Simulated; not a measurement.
# Geometry relaxation, with input and output: ZnSe

- system: ZnSe (F-43m, 2 atoms in the cell)
- method: DFT LDA, scalar-relativistic, plane waves, PAW, no spin polarisation

The structure derives from an entry of the Crystallography Open Database. It belongs to a series of runs on one base structure; here: relaxed at -1 GPa. Figures and captions count atoms from 1; the log counts them from 0 in places.

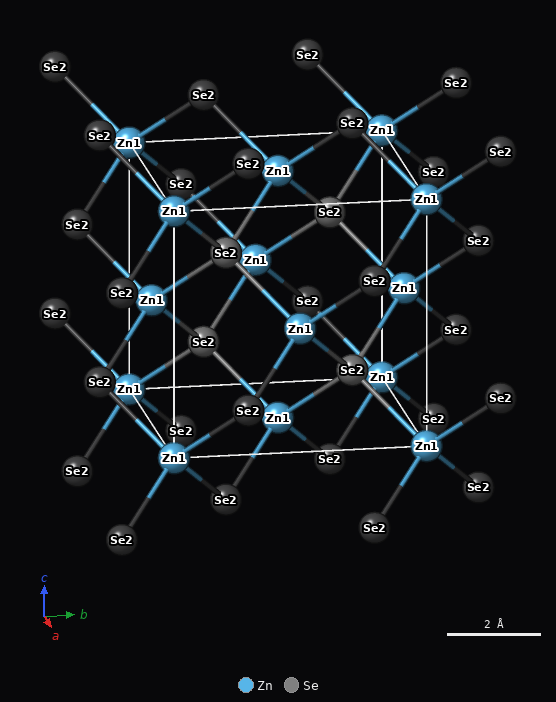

**Figure 1.** The input geometry (ball-and-stick view of the cell 4 times as large as that of the calculation, set on its symmetry axes, seen slightly off an axis; neighbours outside the cell are drawn fainter; atoms are numbered from 1 in the order of the input). Near neighbours in the crystal (not all of them lie inside the picture): Zn has 4 Se at 2.41 Å; Se has 4 Zn at 2.41 Å.

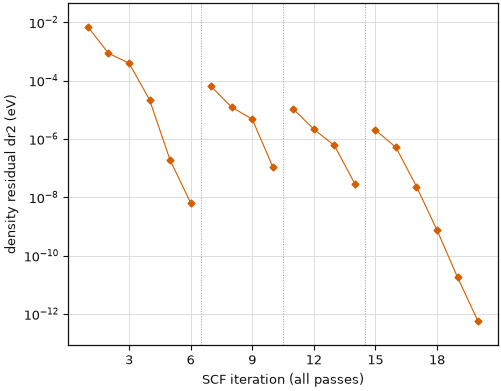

**Figure 2.** Convergence of the self-consistent field: density residual dr2 against the SCF iteration. The dotted lines part the SCF passes of the relaxation: geometry steps, rejected trials and re-solves on a re-selected basis. The passes take 6, 4, 4 and 6 iterations.

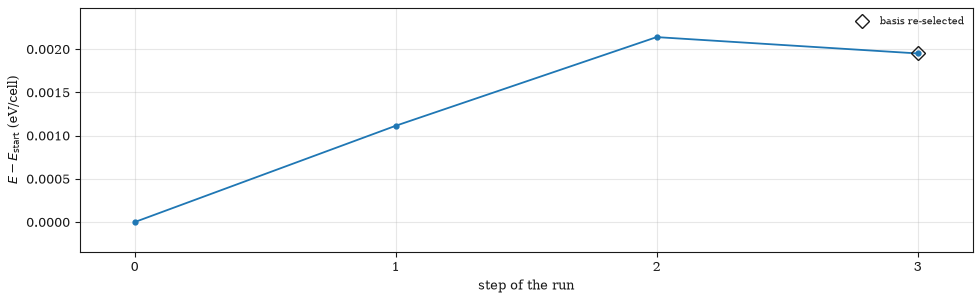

**Figure 3.** Progress of the relaxation, step by step (the first geometry is step 0 here and step 1 in the log). No atom moves by more than 0.005 Å relative to the cell. The energy rises by 2.1 meV per cell of the calculation in 2 geometry steps. With the target pressure of -1 GPa, the enthalpy E + pV changes by −1.7 meV per cell of the calculation. All forces vanish by symmetry, so only the cell relaxes. Pressure: 0.00 GPa at the start and −0.99 GPa at the end. A last SCF at the same geometry on a re-selected plane-wave basis shifts the energy by −0.2 meV per cell of the calculation.

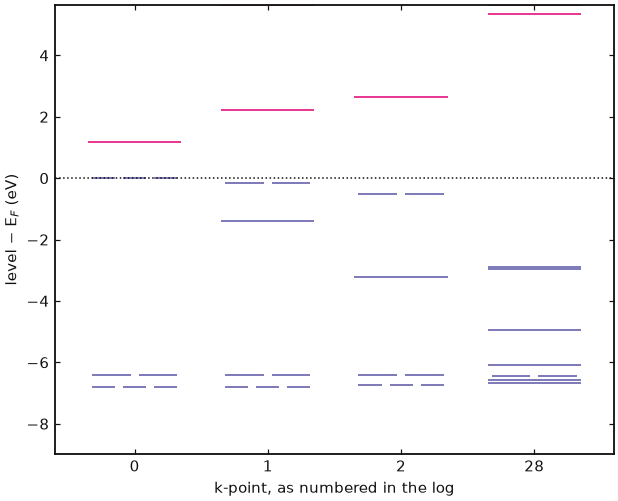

**Figure 4.** Kohn–Sham levels near the Fermi level (dotted) at the few k-points that the log prints; levels within 0.02 eV of each other stand side by side. Among these points the highest filled and lowest empty levels are 1.19 eV apart, which is the gap on the mesh.

The input that produced these results follows, with the program's output.

### Input
```yaml
crystal:
  lattice:
    - [0.0, 2.7837680051, 2.7837680051]
    - [2.7837680051, 0.0, 2.7837680051]
    - [2.7837680051, 2.7837680051, 0.0]
  atoms:
    - { symbol: Zn, position: [0.0, 0.0, 0.0] }
    - { symbol: Se, position: [0.75, 0.75, 0.75] }
basis:
  ecutwfc: 420
kpoints:
  mp_grid: { grid: [8, 8, 8] }
hamiltonian:
  xc: lda
scf:
  occupations: { method: fixed }
output:
  forces: true
  stress: true
  eigenvalues: true
relax:
  adjacent_minimum: "off"
  f_tol: 0.001
  max_steps: 60
  cell: { stress_tol: 0.02, p_target: -1.0 }
```

Command:
```bash
dft run input.yaml --threads 1 --pin off --max-ram 3072MiB --backend cpu --events-out ev --progress --plain --runs-dir out
```

### Log
```
Engine: dft, x86_64-unknown-linux-gnu
Pseudopotentials: kind: paw
Pseudopotential: Zn, paw, valence charge 12, recommended cutoff 420 eV (normal), Zn.paw
Pseudopotential: Se, paw, valence charge 16, recommended cutoff 420 eV (normal), Se.paw
Functional definition: SPW92
  exchange = slater_x
  correlation = pw_c
Crystal: 2 atoms, lattice volume = 43.145 Å³
Basis set: ecut = 420 eV, 869 PW (Γ)
Bands: 18, of which v1, the nominal top of the filled ones, is band 14 counted from 1 (13 counted from 0)
Symmetry: 24 space group operations
Space group: F-43m (ITA 216), of the structure as read, at distance tolerance 3.5e-5 Å
k-points: 29 of 512 (time reversal used)
Non-local potential: Zn, projectors of the file, l = 0: 2, l = 1: 2, l = 2: 3, l = 3: 1
Non-local potential: Se, projectors of the file, l = 0: 2, l = 1: 2, l = 2: 3, l = 3: 1
PAW form: soft (Blöchl's): semilocal exchange-correlation on the pseudo side does not see the compensation charge
PAW frozen core: Zn, regenerated for the run's functional, and the local potential with it (the file was generated under x = pbe(κ = 0.804, μ = 0.2195149727645171), c = pbe(β = 0.06672455060314922))
PAW frozen core: Se, regenerated for the run's functional, and the local potential with it (the file was generated under x = pbe(κ = 0.804, μ = 0.2195149727645171), c = pbe(β = 0.06672455060314922))
PAW one-centre angular grid: Zn, 590 points (default); XC on 64 Gauss nodes
PAW one-centre angular grid: Se, 590 points (default); XC on 64 Gauss nodes
Initial density: superposition of atomic densities (neutral atoms: chi_scale 0, normalization atom), corrected by the library's trained network
Initial wavefunctions: pseudopotential atomic-orbital guess
Functional: x = slater, c = lda
SCF iter   1: F=—  HF=-8630.852605 eV  |F-HF|=—  |Δ(HF+E_count)|=         —  Δρ=5.37e-3  dr2=6.95e-3  ethr=1.77e-3  ⟨swp⟩=4.8  Hψ=2411  notcnv=0  defer=50
preconditioner: auto → none  [insulator: Δε(μ)=1.216 eV  Ē_g=12.128 eV  n_scr=14 (ndim 8)  ℏωp=24.0 eV  f_vac=0.102  ε∞_Penn≈4.9]
SCF iter   2: F=—  HF=-8630.850461 eV  |F-HF|=—  |Δ(HF+E_count)|=   2.14e-3  Δρ=2.02e-3  dr2=8.63e-4  ethr=2.48e-5  ⟨swp⟩=2.1  Hψ=1053  notcnv=0  defer=53
SCF iter   3: F=—  HF=-8630.850356 eV  |F-HF|=—  |Δ(HF+E_count)|=   1.05e-4  Δρ=1.46e-3  dr2=4.00e-4  ethr=3.08e-6  ⟨swp⟩=2.0  Hψ=817  notcnv=0  defer=53
SCF iter   4: F=—  HF=-8630.850247 eV  |F-HF|=—  |Δ(HF+E_count)|=   1.08e-4  Δρ=2.54e-4  dr2=2.21e-5  ethr=1.43e-6  ⟨swp⟩=2.0  Hψ=813  notcnv=0  defer=52
SCF iter   5: F=—  HF=-8630.850237 eV  |F-HF|=—  |Δ(HF+E_count)|=   1.03e-5  Δρ=2.05e-5  dr2=1.89e-7  ethr=7.88e-8  ⟨swp⟩=2.0  Hψ=769  notcnv=0
SCF iter   6: F=-8630.850237 eV  HF=-8630.850237 eV  |F-HF|=2.89e-8  |Δ(HF+E_count)|=   5.19e-8  Δρ=4.94e-6  dr2=6.46e-9  ethr=3.57e-10  ⟨swp⟩=6.9  Hψ=2536  notcnv=0
SCF 1 converged in 6 iterations: F = -8630.850237 eV  dr2 = 6.46e-9
  greatest PAW one-centre occupation: 1.000 electrons in one spin orbital (limit 2), on the Se atom at site 1 (counted from 0), in its partial waves of l = 2
relax step   1: F+E_penalty+E_count = -8630.85023706 eV  Δ(F+E_penalty+E_count) = +0.000e0 eV  max|allowed force component| = 1.688e-16 eV/Å  Δτ_max = 0.0000 Å  P = -0.003 GPa  Ω = 43.145 Å³  (6 SCF iters, dr2 threshold 1.00e-7 eV, accepted)
Crystal: 2 atoms, lattice volume = 43.582 Å³
Initial density: handed on by an earlier stage of this run
Initial wavefunctions: those handed on with the density
iter 1 solved again at ethr=3.12e-7 eV; its pass at ethr=3.10e-3 eV (dr2=8.74e-5 eV) is discarded
SCF iter   1: F=—  HF=-8630.849144 eV  |F-HF|=—  |Δ(HF+E_count)|=         —  Δρ=3.73e-4  dr2=6.32e-5  ethr=3.12e-7  ⟨swp⟩=2.9  Hψ=2756  notcnv=0  defer=53
preconditioner: auto → none  [insulator: Δε(μ)=1.208 eV  Ē_g=12.087 eV  n_scr=14 (ndim 8)  ℏωp=23.9 eV  f_vac=0.097  ε∞_Penn≈4.9]
SCF iter   2: F=—  HF=-8630.849126 eV  |F-HF|=—  |Δ(HF+E_count)|=   1.81e-5  Δρ=2.13e-4  dr2=1.23e-5  ethr=2.26e-7  ⟨swp⟩=2.0  Hψ=753  notcnv=0  defer=53
SCF iter   3: F=—  HF=-8630.849126 eV  |F-HF|=—  |Δ(HF+E_count)|=   2.04e-7  Δρ=1.27e-4  dr2=4.79e-6  ethr=4.38e-8  ⟨swp⟩=2.0  Hψ=752  notcnv=0  defer=53
SCF iter   4: F=-8630.849123 eV  HF=-8630.849123 eV  |F-HF|=4.90e-8  |Δ(HF+E_count)|=   2.87e-6  Δρ=2.06e-5  dr2=1.12e-7  ethr=7.14e-10  ⟨swp⟩=6.7  Hψ=3015  notcnv=0
SCF 2 converged in 4 iterations: F = -8630.849123 eV  dr2 = 1.12e-7
relax step   2: F+E_penalty+E_count = -8630.84912320 eV  Δ(F+E_penalty+E_count) = +1.114e-3 eV  max|allowed force component| = 6.418e-17 eV/Å  Δτ_max = 0.0000 Å  P = -0.709 GPa  Ω = 43.582 Å³  energy of the carried Pulay correction = -1.331e-4 eV  (4 SCF iters, dr2 threshold 2.00e-7 eV, accepted)
Crystal: 2 atoms, lattice volume = 43.765 Å³
iter 1 solved again at ethr=5.55e-8 eV; its pass at ethr=3.10e-3 eV (dr2=1.55e-5 eV) is discarded
SCF iter   1: F=—  HF=-8630.848100 eV  |F-HF|=—  |Δ(HF+E_count)|=         —  Δρ=1.61e-4  dr2=1.07e-5  ethr=5.55e-8  ⟨swp⟩=2.8  Hψ=2761  notcnv=0  defer=44
preconditioner: auto → none  [insulator: Δε(μ)=1.190 eV  Ē_g=12.067 eV  n_scr=14 (ndim 8)  ℏωp=23.8 eV  f_vac=0.097  ε∞_Penn≈4.9]
SCF iter   2: F=—  HF=-8630.848097 eV  |F-HF|=—  |Δ(HF+E_count)|=   2.81e-6  Δρ=8.85e-5  dr2=2.16e-6  ethr=3.82e-8  ⟨swp⟩=1.0  Hψ=522  notcnv=0  defer=45
SCF iter   3: F=—  HF=-8630.848097 eV  |F-HF|=—  |Δ(HF+E_count)|=   4.73e-8  Δρ=4.62e-5  dr2=6.00e-7  ethr=7.70e-9  ⟨swp⟩=2.0  Hψ=775  notcnv=0  defer=46
SCF iter   4: F=-8630.848097 eV  HF=-8630.848097 eV  |F-HF|=1.67e-8  |Δ(HF+E_count)|=   3.66e-7  Δρ=9.86e-6  dr2=2.89e-8  ethr=7.14e-10  ⟨swp⟩=7.4  Hψ=2834  notcnv=0
SCF 3 converged in 4 iterations: F = -8630.848097 eV  dr2 = 2.89e-8
relax step   3: F+E_penalty+E_count = -8630.84809664 eV  Δ(F+E_penalty+E_count) = +1.027e-3 eV  max|allowed force component| = 4.684e-17 eV/Å  Δτ_max = 0.0000 Å  P = -0.993 GPa  Ω = 43.765 Å³  energy of the carried Pulay correction = -1.884e-4 eV  (4 SCF iters, dr2 threshold 2.00e-7 eV, accepted)
Initial wavefunctions: pseudopotential atomic-orbital guess (no wavefunctions were taken with the density)
iter 1 solved again at ethr=3.21e-8 eV; its pass at ethr=3.10e-3 eV (dr2=8.99e-6 eV) is discarded
SCF iter   1: F=—  HF=-8630.848171 eV  |F-HF|=—  |Δ(HF+E_count)|=         —  Δρ=4.64e-4  dr2=2.02e-6  ethr=3.21e-8  ⟨swp⟩=3.2  Hψ=3820  notcnv=0  defer=51
preconditioner: auto → none  [insulator: Δε(μ)=1.191 eV  Ē_g=12.068 eV  n_scr=14 (ndim 8)  ℏωp=23.8 eV  f_vac=0.097  ε∞_Penn≈4.9]
SCF iter   2: F=—  HF=-8630.848257 eV  |F-HF|=—  |Δ(HF+E_count)|=   8.58e-5  Δρ=2.32e-4  dr2=5.16e-7  ethr=7.22e-9  ⟨swp⟩=1.0  Hψ=522  notcnv=0  defer=29
SCF iter   3: F=—  HF=-8630.848286 eV  |F-HF|=—  |Δ(HF+E_count)|=   2.90e-5  Δρ=1.10e-5  dr2=2.35e-8  ethr=1.84e-9  ⟨swp⟩=1.0  Hψ=522  notcnv=0  defer=28
SCF iter   4: F=—  HF=-8630.848286 eV  |F-HF|=—  |Δ(HF+E_count)|=   3.32e-9  Δρ=3.17e-6  dr2=7.51e-10  ethr=8.38e-11  ⟨swp⟩=2.1  Hψ=903  notcnv=0  defer=28
SCF iter   5: F=—  HF=-8630.848286 eV  |F-HF|=—  |Δ(HF+E_count)|=   3.33e-9  Δρ=6.94e-7  dr2=1.82e-11  ethr=2.68e-12  ⟨swp⟩=2.0  Hψ=764  notcnv=0  defer=28
SCF iter   6: F=-8630.848286 eV  HF=-8630.848286 eV  |F-HF|=3.64e-12  |Δ(HF+E_count)|=  2.33e-10  Δρ=1.16e-7  dr2=5.55e-13  ethr=1.00e-12  ⟨swp⟩=7.4  Hψ=2769  notcnv=0
SCF 4 converged in 6 iterations: F = -8630.848286 eV  dr2 = 5.55e-13
relax step   4: F+E_penalty+E_count = -8630.84828590 eV  Δ(F+E_penalty+E_count) = -1.893e-4 eV  max|allowed force component| = 5.320e-17 eV/Å  Δτ_max = 0.0000 Å  P = -0.993 GPa  Ω = 43.765 Å³  stress off target by 6.60e-3 GPa  SCF on the basis re-selected at this cell (its energy is not comparable with the rows above)  (6 SCF iters)
basis re-selected at this cell: Δ(F+E_penalty+E_count) = -1.893e-4 eV, ΔP = -0.001 GPa vs the last step (what re-selecting the basis moved, of the pressure what is left beyond the Pulay correction that the steps carried, after the strain that the cell walked since its last selection, with what the two solves' SCF thresholds leave and, on support functions, any second-order correction that the steps lacked; it is no measure of the basis error at this ecutwfc). This SCF's stress stands 6.60e-3 GPa from its target on what of the cell is left free (relax.cell.stress_tol is 2.00e-2 GPa) and its largest allowed force component is 5.32e-17 eV/Å (relax.f_tol is 1.00e-3 eV/Å): within both
SCF converged after 6 iterations
Free energy (F): -8630.848286 eV
Harris-Foulkes:  -8630.848286 eV  (|F-HF|=3.64e-12)
Internal energy: -8630.848286 eV  (E = F + TS)
E sigma→0 (E₀):  -8630.848286 eV
Fermi energy:    7.001760 eV
--- Per-component energies (eV) ---
  E_band       = -382.009876
  E_kinetic    = 251.763901
  E_local      = -4344.615709  (includes V_loc(G=0)·N_el)
  E_nonlocal   = 27.465536
  E_hartree    = 2010.099426
  E_xc         = -239.557337
  E_vxc        = -152.601115  (∫ρ·V_xc dr)
  E_paw        = -3583.075723  (= ΣΔE_a)
  E_vpaw       = -184.220414  (= ΣTr[D̂ρ^β])
  E_aug_tail   = -0.000974  (compensation charges beyond the density's cutoff)
  E_ewald      = -2756.701910
  E_core_change = 3.774504  (= ΣΔE_core)
  E_smearing   = -0.000000  (= −TS)
  E_closure    = 0.000000  (closes the sum)
  Σ components = -8630.848286   (vs F -8630.848286, Δ=0.00e0)
--- Forces (eV/Å), atoms counted from 1 ---
  atom   1  Zn    -0.00000000     0.00000000     0.00000000
  atom   2  Se     0.00000000    -0.00000000    -0.00000000
  max |Σ_I F_I| component: 4.16e-17 eV/Å
--- Stress (GPa, compression-positive) ---
       -0.993399       0.000000       0.000000
       -0.000000      -0.993399       0.000000
        0.000000       0.000000      -0.993399
  P = ⅓ Tr σ = -0.9934 GPa (-9.934 kbar)
--- Band table (eV; the first three rows and the last of 29) ---
  k-point 0: bands = ["-40.1311", "-40.1311", "-40.1311", "-40.1258", "-40.1258", "-6.5769", "0.1949", "0.1949", "0.1949", "0.5911", "0.5911", "7.0018", "7.0018", "7.0018", "8.1923", "12.7064", "12.7064", "12.7064"]
  k-point 1: bands = ["-40.1311", "-40.1311", "-40.1311", "-40.1258", "-40.1258", "-6.4683", "0.1994", "0.2119", "0.2119", "0.5894", "0.5894", "5.5961", "6.8366", "6.8366", "9.2245", "12.6476", "12.9743", "12.9743"]
  k-point 2: bands = ["-40.1311", "-40.1310", "-40.1310", "-40.1258", "-40.1258", "-6.1852", "0.2493", "0.2493", "0.2509", "0.5909", "0.5909", "3.7849", "6.4869", "6.4869", "9.6606", "13.3660", "13.3660", "13.5180"]
  k-point 28: bands = ["-40.1310", "-40.1309", "-40.1307", "-40.1259", "-40.1257", "-5.4205", "0.3126", "0.4167", "0.5521", "0.5588", "0.9245", "2.0612", "4.0389", "4.1175", "12.3506", "12.6290", "13.9001", "14.5655"]
--- Relaxed structure (3 steps of the walk, 3 accepted, 1 SCFs on fresh bases) ---
  F+E_penalty+E_count = -8630.84828590 eV   max|allowed force component| = 5.320e-17 eV/Å   (the final SCF, on the basis selected at the relaxed cell)
  cell:  # Å, volume = 43.7649 Å³
    - [5.09537203289559e-34, 2.7970408430141704, 2.7970408430141704]
    - [2.7970408430141704, 5.018941452402156e-33, 2.7970408430141704]
    - [2.7970408430141704, 2.7970408430141704, 3.082700079901832e-33]
  atoms:
    - { symbol: Zn, position: [3.3222869399195176e-34, -3.5673146101088092e-34, -4.0429565581233164e-34] }
    - { symbol: Se, position: [0.75, 0.75, 0.75] }
```

### Trajectory as extended XYZ (Å, eV, eV/Å), 4 frames, from step=1 to step=4
```
2
Lattice="0.0000 2.7838 2.7838 2.7838 0.0000 2.7838 2.7838 2.7838 0.0000" Properties=species:S:1:pos:R:3:forces:R:3 step=1 energy=-8630.85024 pressure_GPa=-0.00
Zn    0.0000    0.0000    0.0000    0.0000   0.0000   0.0000
Se    4.1757    4.1757    4.1757    0.0000   0.0000   0.0000
2
Lattice="0.0000 2.7931 2.7931 2.7931 0.0000 2.7931 2.7931 2.7931 0.0000" Properties=species:S:1:pos:R:3:forces:R:3 step=2 energy=-8630.84912 pressure_GPa=-0.71
Zn    0.0000    0.0000    0.0000    0.0000   0.0000   0.0000
Se    4.1897    4.1897    4.1897    0.0000   0.0000   0.0000
2
Lattice="0.0000 2.7970 2.7970 2.7970 0.0000 2.7970 2.7970 2.7970 0.0000" Properties=species:S:1:pos:R:3:forces:R:3 step=3 energy=-8630.84810 pressure_GPa=-0.99
Zn    0.0000    0.0000    0.0000    0.0000   0.0000   0.0000
Se    4.1956    4.1956    4.1956    0.0000   0.0000   0.0000
2
Lattice="0.0000 2.7970 2.7970 2.7970 0.0000 2.7970 2.7970 2.7970 0.0000" Properties=species:S:1:pos:R:3:forces:R:3 step=4 energy=-8630.84829 pressure_GPa=-0.99
Zn    0.0000    0.0000    0.0000    0.0000   0.0000   0.0000
Se    4.1956    4.1956    4.1956    0.0000   0.0000   0.0000
```

### Summary

```json
{"quantity": "outcome", "value": "converged"}
{"quantity": "space group (tolerance 0.01 Å)", "value": "F-43m (216)"}
{"quantity": "electrons treated", "value": "28"}
{"quantity": "free energy", "value": "−8630.8483 eV"}
{"quantity": "Fermi energy", "value": "7.002 eV"}
{"quantity": "gap on the k-point mesh", "value": "1.19 eV"}
{"quantity": "pressure", "value": "−0.99 GPa"}
{"quantity": "final volume", "value": "43.76 Å³"}
{"quantity": "largest force (length of the vector) at the end", "value": "under 0.001 eV/Å"}
{"quantity": "final cell", "value": "a = 3.956 Å, b = 3.956 Å, c = 3.956 Å, α = 60.00°, β = 60.00°, γ = 60.00°"}
{"quantity": "hardware", "value": "1 thread of Intel Xeon Gold (Sapphire Rapids), 64 GiB of memory available, shared host"}
{"quantity": "wall time", "value": "8 s"}
{"quantity": "peak memory", "value": "0.39 GiB"}
```
